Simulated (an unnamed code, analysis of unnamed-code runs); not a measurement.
**Ge_Si (+1) in a 72-atom cell of SiO2 (P3_121)**

How does the lattice of SiO2 (P3_121) respond to Ge_Si at charge +1, and which states lie at the filling edge? The model is a cell of 72 host atoms with 1 Si taken out and 1 Ge put in.

Program: the unnamed code. Level of theory: plane-wave PAW DFT, PBE; relaxation and single points of a defect supercell at fixed charge in a uniform background. Results are calculated unless marked as measured.

### 1. The structure

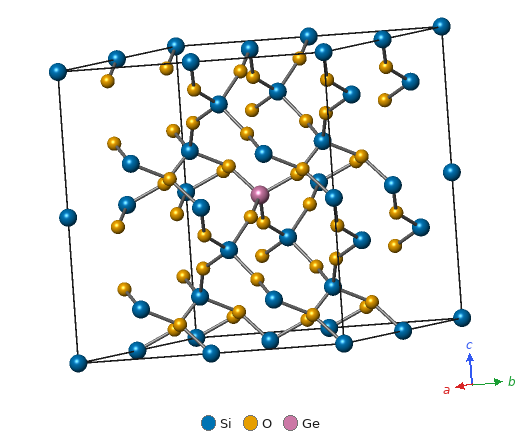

Start, viewed slightly off an axis; silicon blue, oxygen orange, germanium pink. Bonds to atoms that aren't drawn are left out. Some periodic images of atoms are drawn too.

The cell holds 72 atoms: 23 Si, 48 O and 1 Ge. Cell: a = 10.042 Å, b = 10.042 Å, c = 11.019 Å, α = 90.0°, β = 90.0°, γ = 120.0°. It derives from SiO2 (space group P3_121). Nearest the centre at fractional (0.262, 0.262, 0.500): Ge10 at 0.00 Å, O14 at 1.63 Å, O9 at 1.63 Å, O4 at 1.63 Å, O16 at 1.63 Å, Si12 at 3.12 Å, Si30 at 3.12 Å, Si2 at 3.12 Å. The cell carries charge +1.

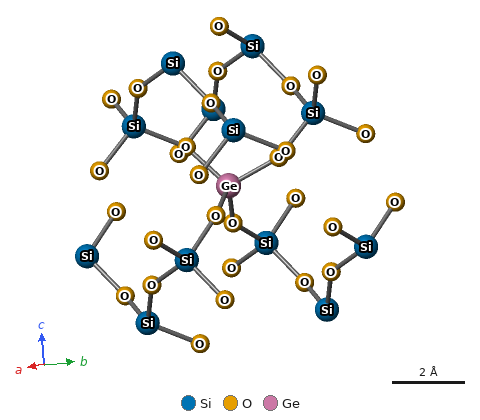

The atoms within 5 Å of the centre.

Known beforehand: the electronic dielectric constant, (2.49, 2.49, 2.52), and the static one, (4.64, 4.64, 4.86), computed on the host (DFPT, PBEsol, on the r2SCAN cell), and a cell off the functional's own equilibrium shifts the ionic part.

The cell's shortest repeat is 10.0 Å.

The run is spin-polarised, with the moment locked to 1 μB.

### 2. Relaxing the atoms, PBE

Random displacements of about 0.05 Å break the site symmetry at the start, so that the relaxation can reach a distorted minimum if there is one. Forces are taken at the zone centre alone. The cell holds 1 electron fewer than the neutral one, with a uniform background that keeps it neutral on the whole. The electron count is odd, so at least one spin is unpaired; this run locks the moment at 1 μB.

qp1_M1.relax_smeared/input.yaml reads:

```yaml
crystal:
  lattice:
    - [10.04161212, 0.0, 0.0]
    - [-5.02080606, 8.69629119, 0.0]
    - [0.0, 0.0, 11.01850023]
  atoms:
    - { symbol: Si, position: [0.26176461, 0.26176461, 0.0] }
    - { symbol: Si, position: [0.0, 0.23823539, 0.33333333] }
    - { symbol: Si, position: [0.23823539, 0.0, 0.16666667] }
    - { symbol: O, position: [0.1279374, 0.20722399, 0.39723509] }
    - { symbol: O, position: [0.29277601, 0.42071341, 0.06390176] }
    - { symbol: O, position: [0.07928659, 0.3720626, 0.23056842] }
    - { symbol: O, position: [0.20722399, 0.1279374, 0.10276491] }
    - { symbol: O, position: [0.3720626, 0.07928659, 0.26943158] }
    - { symbol: O, position: [0.42071341, 0.29277601, 0.43609824] }
    - { symbol: Ge, position: [0.26176461, 0.26176461, 0.5] }
    - { symbol: Si, position: [0.0, 0.23823539, 0.83333333] }
    - { symbol: Si, position: [0.23823539, 0.0, 0.66666667] }
    - { symbol: O, position: [0.1279374, 0.20722399, 0.89723509] }
    - { symbol: O, position: [0.29277601, 0.42071341, 0.56390176] }
    - { symbol: O, position: [0.07928659, 0.3720626, 0.73056842] }
    - { symbol: O, position: [0.20722399, 0.1279374, 0.60276491] }
    - { symbol: O, position: [0.3720626, 0.07928659, 0.76943158] }
    - { symbol: O, position: [0.42071341, 0.29277601, 0.93609824] }
    - { symbol: Si, position: [0.26176461, 0.76176461, 0.0] }
    - { symbol: Si, position: [0.0, 0.73823539, 0.33333333] }
    - { symbol: Si, position: [0.23823539, 0.5, 0.16666667] }
    - { symbol: O, position: [0.1279374, 0.70722399, 0.39723509] }
    - { symbol: O, position: [0.29277601, 0.92071341, 0.06390176] }
    - { symbol: O, position: [0.07928659, 0.8720626, 0.23056842] }
    - { symbol: O, position: [0.20722399, 0.6279374, 0.10276491] }
    - { symbol: O, position: [0.3720626, 0.57928659, 0.26943158] }
    - { symbol: O, position: [0.42071341, 0.79277601, 0.43609824] }
    - { symbol: Si, position: [0.26176461, 0.76176461, 0.5] }
    - { symbol: Si, position: [0.0, 0.73823539, 0.83333333] }
    - { symbol: Si, position: [0.23823539, 0.5, 0.66666667] }
    - { symbol: O, position: [0.1279374, 0.70722399, 0.89723509] }
    - { symbol: O, position: [0.29277601, 0.92071341, 0.56390176] }
    - { symbol: O, position: [0.07928659, 0.8720626, 0.73056842] }
    - { symbol: O, position: [0.20722399, 0.6279374, 0.60276491] }
    - { symbol: O, position: [0.3720626, 0.57928659, 0.76943158] }
    - { symbol: O, position: [0.42071341, 0.79277601, 0.93609824] }
    - { symbol: Si, position: [0.76176461, 0.26176461, 0.0] }
    - { symbol: Si, position: [0.5, 0.23823539, 0.33333333] }
    - { symbol: Si, position: [0.73823539, 0.0, 0.16666667] }
    - { symbol: O, position: [0.6279374, 0.20722399, 0.39723509] }
    - { symbol: O, position: [0.79277601, 0.42071341, 0.06390176] }
    - { symbol: O, position: [0.57928659, 0.3720626, 0.23056842] }
    - { symbol: O, position: [0.70722399, 0.1279374, 0.10276491] }
    - { symbol: O, position: [0.8720626, 0.07928659, 0.26943158] }
    - { symbol: O, position: [0.92071341, 0.29277601, 0.43609824] }
    - { symbol: Si, position: [0.76176461, 0.26176461, 0.5] }
    - { symbol: Si, position: [0.5, 0.23823539, 0.83333333] }
    - { symbol: Si, position: [0.73823539, 0.0, 0.66666667] }
    - { symbol: O, position: [0.6279374, 0.20722399, 0.89723509] }
    - { symbol: O, position: [0.79277601, 0.42071341, 0.56390176] }
    - { symbol: O, position: [0.57928659, 0.3720626, 0.73056842] }
    - { symbol: O, position: [0.70722399, 0.1279374, 0.60276491] }
    - { symbol: O, position: [0.8720626, 0.07928659, 0.76943158] }
    - { symbol: O, position: [0.92071341, 0.29277601, 0.93609824] }
    - { symbol: Si, position: [0.76176461, 0.76176461, 0.0] }
    - { symbol: Si, position: [0.5, 0.73823539, 0.33333333] }
    - { symbol: Si, position: [0.73823539, 0.5, 0.16666667] }
    - { symbol: O, position: [0.6279374, 0.70722399, 0.39723509] }
    - { symbol: O, position: [0.79277601, 0.92071341, 0.06390176] }
    - { symbol: O, position: [0.57928659, 0.8720626, 0.23056842] }
    - { symbol: O, position: [0.70722399, 0.6279374, 0.10276491] }
    - { symbol: O, position: [0.8720626, 0.57928659, 0.26943158] }
    - { symbol: O, position: [0.92071341, 0.79277601, 0.43609824] }
    - { symbol: Si, position: [0.76176461, 0.76176461, 0.5] }
    - { symbol: Si, position: [0.5, 0.73823539, 0.83333333] }
    - { symbol: Si, position: [0.73823539, 0.5, 0.66666667] }
    - { symbol: O, position: [0.6279374, 0.70722399, 0.89723509] }
    - { symbol: O, position: [0.79277601, 0.92071341, 0.56390176] }
    - { symbol: O, position: [0.57928659, 0.8720626, 0.73056842] }
    - { symbol: O, position: [0.70722399, 0.6279374, 0.60276491] }
    - { symbol: O, position: [0.8720626, 0.57928659, 0.76943158] }
    - { symbol: O, position: [0.92071341, 0.79277601, 0.93609824] }
  host:
    repeats: [2, 2, 2]
    atoms:
      - { symbol: Si, position: [0.52352922, 0.52352922, 0.0] }
      - { symbol: Si, position: [0.0, 0.47647078, 0.66666667] }
      # ... 7 more atoms of the perfect host
total_charge: 1
basis:
  ecutwfc: 420
  xc_grid: 2
hamiltonian:
  xc: pbe
  pseudopotentials: { kind: paw, paw: { folder: soft_1 } }
kpoints:
  mp_grid: { grid: [1, 1, 1] }
magnetization:
  spin_polarized: true
  initial_magnetization: 1
  spin_locking: { lock_magnetization: hard }
scf:
  occupations: { method: fermi_dirac, width: 0.01 }
  max_iter: 80
output:
  forces: true
  charged_corrections:
    epsilon: [2.49, 2.49, 2.52]
    static_epsilon: [4.64, 4.64, 4.86]
    defect_position: [0.261765, 0.261765, 0.5]
relax:
  f_tol: 0.01
  max_steps: 80
  random_displacement: { amplitude: 0.05, seed: 8219 }
checkpoint:
  write: "../qp1_M1.relax_smeared.run"
  compress: false
  write_wavefunctions: true
  write_every: 100000
```

Launch:

```console
dft run input.yaml --threads 4 --pin off --max-ram 7536MiB --backend cpu --events-out ev --progress --plain --runs-dir out
```

Numbers of over 12 decimals in the logs are rounded to 6 here.

The program printed:

```text
[... repeated set-up lines and file paths are left out, and long positions are rounded to six places ...]
Engine: dft, aarch64-unknown-linux-gnu
Pseudopotentials: kind: paw
Pseudopotential: Si, paw, valence charge 4, recommended cutoff 420 eV (normal), soft_1/Si.paw
Pseudopotential: O, paw, valence charge 6, recommended cutoff 420 eV (normal), soft_1/O.paw
Pseudopotential: Ge, paw, valence charge 14, recommended cutoff 420 eV (normal), soft_1/Ge.paw
Functional definition: PBE
  parameter kappa = 0.804
  parameter beta = 0.066725
  exchange = pbe_x(kappa = kappa, mu = beta*pi^2/3)
  correlation = pbe_c(beta = beta)
Crystal: 72 atoms, lattice volume = 962.188 Å³
Basis set: ecut = 420 eV, 18793 PW (Γ), exchange–correlation on 144×144×150 points (8 copies of the dense FFT grid, shifted against one another)
Bands: 269, of which v1, the nominal top of the filled ones, is band 197 counted from 1 (196 counted from 0)
Symmetry: 1 space group operations
k-points: 1
Non-local potential: Si, projectors of the file, l = 0: 2, l = 1: 2, l = 2: 1
Non-local potential: O, projectors of the file, l = 0: 2, l = 1: 2, l = 2: 1
Non-local potential: Ge, projectors of the file, l = 0: 2, l = 1: 2, l = 2: 3, l = 3: 1
PAW form: soft (Blöchl's): semilocal exchange-correlation on the pseudo side does not see the compensation charge
PAW one-centre angular grid: Si, 110 points (default); XC on 64 Gauss nodes
PAW one-centre angular grid: O, 110 points (default); XC on 64 Gauss nodes
PAW one-centre angular grid: Ge, 590 points (default); XC on 64 Gauss nodes
Initial density: superposition of atomic densities (chi_scale 0.1, normalization cell, long waves kept (reshape's long-wave potential 0.35 eV rms))
Starting moments: Σ|m| = 1 μB on 72 of 72 sites
Initial wavefunctions: pseudopotential atomic-orbital guess
Functional: x = pbe(κ = 0.804, μ = 0.219515), c = pbe(β = 0.066725)
SCF iter   1: F=—  HF=-46275.044545 eV  |F-HF|=—  |Δ(HF+E_count)|=         —  Δρ=6.66e-2 (↑6.66e-2 ↓6.65e-2)  dr2=1.53e2  dr2_m=2.79e-1  M=1.000 μB ∫|m|=1.034 μB  β_m=0.30  ethr=3.10e-3  ⟨swp⟩=6.0  Hψ=2396  notcnv=0  defer=69
preconditioner: auto → Resta (q_TF=auto, 2.350 Å⁻¹)  ε∞=2.7  [insulator: Δε(μ)=0.138 eV  Ē_g=17.711 eV  σ=0.010 eV  W_gap=1.00  n_scr=212 (ndim 8)  ℏωp=23.4 eV  f_vac=0.017  D(μ)=0.21/eV (n_scr^D=0)  ε∞_Penn≈2.7]
spin=Collinear: Resta preconditioning applied to the charge; magnetization (m = ρ↑ − ρ↓) channel mixes plain (no charge-response kernel on spin).
SCF iter   2: F=—  HF=-46239.424785 eV  |F-HF|=—  |Δ(HF+E_count)|=    3.56e1  Δρ=3.07e-2 (↑3.02e-2 ↓3.07e-2)  dr2=3.42e1  dr2_m=1.03e-1  M=1.000 μB ∫|m|=1.055 μB  β_m=0.41  ethr=3.10e-3  ⟨swp⟩=3.0  Hψ=1038  notcnv=0  defer=132
SCF iter   3: F=—  HF=-46232.383552 eV  |F-HF|=—  |Δ(HF+E_count)|=    7.04e0  Δρ=1.99e-2 (↑1.36e-2 ↓1.99e-2)  dr2=7.66e0  dr2_m=3.18e-1  M=1.000 μB ∫|m|=1.119 μB  β_m=0.43  ethr=3.10e-3  ⟨swp⟩=4.0  Hψ=826  notcnv=0  defer=132
SCF iter   4: F=—  HF=-46231.796735 eV  |F-HF|=—  |Δ(HF+E_count)|=   5.87e-1  Δρ=1.30e-2 (↑8.37e-3 ↓1.30e-2)  dr2=3.01e0  dr2_m=1.88e-1  M=1.000 μB ∫|m|=1.128 μB  β_m=0.52  ethr=1.95e-3  ⟨swp⟩=2.0  Hψ=632  notcnv=0  defer=132
SCF iter   5: F=—  HF=-46232.317336 eV  |F-HF|=—  |Δ(HF+E_count)|=   5.21e-1  Δρ=1.49e-2 (↑5.31e-3 ↓1.49e-2)  dr2=4.00e0  dr2_m=2.90e-1  M=1.000 μB ∫|m|=1.167 μB  β_m=0.41  ethr=7.65e-4  ⟨swp⟩=4.0  Hψ=817  notcnv=0  defer=132
SCF iter   6: F=—  HF=-46231.864486 eV  |F-HF|=—  |Δ(HF+E_count)|=   4.53e-1  Δρ=8.28e-3 (↑1.81e-3 ↓8.28e-3)  dr2=1.23e0  dr2_m=1.17e-1  M=1.000 μB ∫|m|=1.141 μB  β_m=0.36  ethr=7.65e-4  ⟨swp⟩=2.0  Hψ=632  notcnv=0  defer=132
SCF iter   7: F=—  HF=-46231.771632 eV  |F-HF|=—  |Δ(HF+E_count)|=   9.29e-2  Δρ=5.67e-3 (↑1.23e-3 ↓5.67e-3)  dr2=5.09e-1  dr2_m=5.95e-2  M=1.000 μB ∫|m|=1.115 μB  β_m=0.57  ethr=3.12e-4  ⟨swp⟩=3.0  Hψ=420  notcnv=0  defer=132
SCF iter   8: F=—  HF=-46231.749839 eV  |F-HF|=—  |Δ(HF+E_count)|=   2.18e-2  Δρ=3.87e-3 (↑1.09e-3 ↓3.87e-3)  dr2=2.14e-1  dr2_m=3.09e-2  M=1.000 μB ∫|m|=1.104 μB  β_m=0.58  ethr=1.29e-4  ⟨swp⟩=3.5  Hψ=588  notcnv=0  defer=132
SCF iter   9: F=—  HF=-46231.749172 eV  |F-HF|=—  |Δ(HF+E_count)|=   6.67e-4  Δρ=2.16e-3 (↑7.18e-4 ↓2.16e-3)  dr2=7.98e-2  dr2_m=8.87e-3  M=1.000 μB ∫|m|=1.098 μB  β_m=0.57  ethr=5.45e-5  ⟨swp⟩=3.0  Hψ=625  notcnv=0  defer=132
SCF iter  10: F=—  HF=-46231.755061 eV  |F-HF|=—  |Δ(HF+E_count)|=   5.89e-3  Δρ=2.14e-3 (↑5.09e-4 ↓2.14e-3)  dr2=7.17e-2  dr2_m=8.35e-3  M=1.000 μB ∫|m|=1.102 μB  β_m=0.47  ethr=2.03e-5  ⟨swp⟩=3.5  Hψ=730  notcnv=0  defer=132
SCF iter  11: F=—  HF=-46231.752052 eV  |F-HF|=—  |Δ(HF+E_count)|=   3.01e-3  Δρ=9.42e-4 (↑2.69e-4 ↓9.42e-4)  dr2=1.14e-2  dr2_m=1.95e-3  M=1.000 μB ∫|m|=1.099 μB  β_m=0.46  ethr=1.82e-5  ⟨swp⟩=2.5  Hψ=528  notcnv=0  defer=132
SCF iter  12: F=—  HF=-46231.754526 eV  |F-HF|=—  |Δ(HF+E_count)|=   2.47e-3  Δρ=1.48e-3 (↑1.94e-4 ↓1.48e-3)  dr2=3.51e-2  dr2_m=4.13e-3  M=1.000 μB ∫|m|=1.099 μB  β_m=0.35  ethr=2.90e-6  ⟨swp⟩=3.0  Hψ=703  notcnv=0  defer=132  recentre
SCF iter  13: F=—  HF=-46231.752850 eV  |F-HF|=—  |Δ(HF+E_count)|=   1.68e-3  Δρ=7.22e-4 (↑1.42e-4 ↓7.22e-4)  dr2=7.39e-3  dr2_m=1.12e-3  M=1.000 μB ∫|m|=1.100 μB  β_m=0.30  ethr=2.90e-6  ⟨swp⟩=2.5  Hψ=672  notcnv=0  defer=132
[...]
relax step   2: F+E_penalty+E_count = -46234.06761183 eV  Δ(F+E_penalty+E_count) = -2.315e0 eV  max|allowed force component| = 2.304e0 eV/Å  Δτ_max = 0.0773 Å  (15 SCF iters, dr2 threshold 1.00e-4 eV, accepted)
relax step   3: F+E_penalty+E_count = -46235.52689373 eV  Δ(F+E_penalty+E_count) = -1.459e0 eV  max|allowed force component| = 6.985e-1 eV/Å  Δτ_max = 0.1634 Å  (14 SCF iters, dr2 threshold 1.00e-4 eV, accepted)
relax step   4: F+E_penalty+E_count = -46235.55697579 eV  Δ(F+E_penalty+E_count) = -3.008e-2 eV  max|allowed force component| = 1.669e-1 eV/Å  Δτ_max = 0.1641 Å  (13 SCF iters, dr2 threshold 4.48e-5 eV, accepted)
relax step   5: F+E_penalty+E_count = -46235.56770117 eV  Δ(F+E_penalty+E_count) = -1.073e-2 eV  max|allowed force component| = 3.299e-2 eV/Å  Δτ_max = 0.0516 Å  (15 SCF iters, dr2 threshold 1.74e-6 eV, accepted)
relax step   6: F+E_penalty+E_count = -46235.56837898 eV  Δ(F+E_penalty+E_count) = -6.778e-4 eV  max|allowed force component| = 2.538e-2 eV/Å  Δτ_max = 0.0181 Å  (15 SCF iters, accepted)
relax step   7: F+E_penalty+E_count = -46235.56849576 eV  Δ(F+E_penalty+E_count) = -1.168e-4 eV  max|allowed force component| = 1.866e-2 eV/Å  Δτ_max = 0.0053 Å  (13 SCF iters, accepted)
relax step   8: F+E_penalty+E_count = -46235.56858806 eV  Δ(F+E_penalty+E_count) = -9.230e-5 eV  max|allowed force component| = 2.811e-3 eV/Å  Δτ_max = 0.0022 Å  (8 SCF iters, dr2 threshold 1.88e-7 eV, accepted)
[...]
relax step   9: F+E_penalty+E_count = -46235.56858807 eV  Δ(F+E_penalty+E_count) = -2.954e-9 eV  max|allowed force component| = 2.809e-3 eV/Å  Δτ_max = 0.0000 Å  (2 SCF iters, accepted)
NSCF: frozen V_eff on 1 k-points
the band table was solved once a step of the walk had ended and its energy, with any forces and stress, was formed, with the checks that follow a solve (2614 applications of the Hamiltonian). They found nothing against the state; [...]
SCF converged after 2 iterations
Magnetization: 1.0000 μB (197.0000 up, 196.0000 down)
Absolute magnetization: 1.1051 μB (∫|ρ↑−ρ↓|, with the PAW one-centre terms)
Spin contamination: 0.0003 ħ² per cell (⟨S²⟩ above its minimum at these occupations)
Per-site moments (μB) at R_I (Å): [(-0.000460235, 0.671162), (-0.000237868, 0.670096), (-0.000371169, 0.670210), [... 69 left out ...]
Free energy (F): -46235.568588 eV
Harris-Foulkes:  -46235.568588 eV  (|F-HF|=1.04e-9)
Internal energy: -46235.554461 eV  (E = F + TS)
E sigma→0 (E₀):  -46235.561524 eV
Entropy (-TS):   -0.014127 eV (-0.196 meV/atom)
Fermi energy:    2.017147 (↑ 4.690801, ↓ 2.016878) eV
--- Per-component energies (eV) ---
  E_band       = -2028.566208
  E_kinetic    = 9331.289413
  E_local      = -27193.464041  (includes V_loc(G=0)·N_el)
  E_nonlocal   = 3236.389626
  E_hartree    = 10324.130528
  E_xc         = -4816.072034
  E_vxc        = -5562.519515  (∫ρ·V_xc dr)
  E_paw        = -21650.279088  (= ΣΔE_a)
  E_vpaw       = -2488.562783  (= ΣTr[D̂ρ^β])
  E_aug_tail   = 0.039925  (compensation charges beyond the density's cutoff)
  E_ewald      = -15467.588790
  E_smearing   = -0.014127  (= −TS)
  E_closure    = 0.000000  (closes the sum)
  E_deformation_potential = 11.263923  (in the stress; not in F)
  Σ components = -46235.568588   (vs F -46235.568588, Δ=0.00e0)
--- Forces (eV/Å), atoms counted from 1 ---
  atom   1  Si     0.00084587     0.00134154    -0.00084746
  atom   2  Si    -0.00012760     0.00060824    -0.00070479
  [... 1 atom left out ...]
  atom   4  O      0.00007291    -0.00021179     0.00076767
  [... 3 atoms left out ...]
  atom   8  O      0.00021759    -0.00046124     0.00010264
  atom   9  O      0.00022697     0.00006013     0.00023434
  atom  10  Ge     0.00019609    -0.00142549     0.00033700
  [... 1 atom left out ...]
  atom  12  Si     0.00015048    -0.00025663     0.00014039
  [... 1 atom left out ...]
  atom  14  O      0.00006315     0.00057605    -0.00035285
  [... 1 atom left out ...]
  atom  16  O     -0.00066934     0.00042650    -0.00089251
  [... 13 atoms left out ...]
  atom  30  Si     0.00072108     0.00035972     0.00103153
  [... 7 atoms left out ...]
  atom  38  Si     0.00066428     0.00076281     0.00055207
  [... 34 atoms left out ...]
  max |Σ_I F_I| component: 2.47e-6 eV/Å
--- Charged-cell corrections in eV (Makov–Payne, q = +1.000 e, ε = [4.640, 4.640, 4.860]) ---
  F (periodic)     = -46235.568588  (uncorrected; the corrections below are reported, never added to it)
  E_corr1          = +0.439665  (monopole, q²α_M/2ε̄L, of the cell on which ε is isotropic)
  F Makov-Payne    = -46235.128923  (F + E_corr1; no measured alignment; for a localised charge, not one spread in a band: unchecked)
  no potential alignment in this run, which stands beside a crystal: run the host's input off dft write-host-input, and read the two finished runs by dft place-levels (neither reads a slab, a wire or a sheet, whose cell leaves a vacuum)
--- Band table (eV) ---
  k-point 0 ↑: bands = ["-21.3369", "-21.3190", "-21.3149", "-21.0673", [... 261 left out ...] "13.5825", "13.5981", "13.6227", "13.6243"]
  k-point 0 ↓: bands = ["-21.3364", "-21.3185", "-21.3140", "-21.0674", [... 261 left out ...] "13.5909", "13.6064", "13.6313", "13.6334"]
--- Relaxed structure (9 steps of the walk, 9 accepted, 0 SCFs on fresh bases) ---
  F+E_penalty+E_count = -46235.56858807 eV   max|allowed force component| = 2.809e-3 eV/Å
  atoms:
    - { symbol: Si, position: [0.264562, 0.264220, -0.000231] }
    - { symbol: Si, position: [0.001392, 0.235794, 0.329790] }
    [... 1 atom left out ...]
    - { symbol: O, position: [0.131820, 0.199159, 0.381798] }
    [... 3 atoms left out ...]
    - { symbol: O, position: [0.373394, 0.080230, 0.272333] }
    - { symbol: O, position: [0.443561, 0.297896, 0.443917] }
    - { symbol: Ge, position: [0.267209, 0.266886, 0.499765] }
    [... 1 atom left out ...]
    - { symbol: Si, position: [0.236140, 0.001076, 0.669752] }
    [... 1 atom left out ...]
    - { symbol: O, position: [0.298199, 0.443235, 0.555598] }
    [... 1 atom left out ...]
    - { symbol: O, position: [0.199522, 0.131515, 0.617748] }
    [... 13 atoms left out ...]
    - { symbol: Si, position: [0.238232, 0.507741, 0.666338] }
    [... 7 atoms left out ...]
    - { symbol: Si, position: [0.508059, 0.237903, 0.333187] }
    [... 34 atoms left out ...]
```

Wall time 2.3 min (4 threads of Arm Neoverse V2, shared host); peak memory 1.8 GiB.

[end of part 1 of 2]

[Logs are printed without paths, hosts, clocks, repeated set-up lines and the standing remarks that a program may print on its own settings, such as how far it seeks lower states.]

[Hosts, paths, dates, database ids (printed as entryN), source tags and the programs' standing remarks are cut or masked in the printed files.]

[A defect's name tells the site on which it was built; relaxed atoms can leave that site.]

[For some hosts the program warned that the k-mesh of the response run may be too coarse for force constants and the static dielectric constant; such warnings are not shown here.]
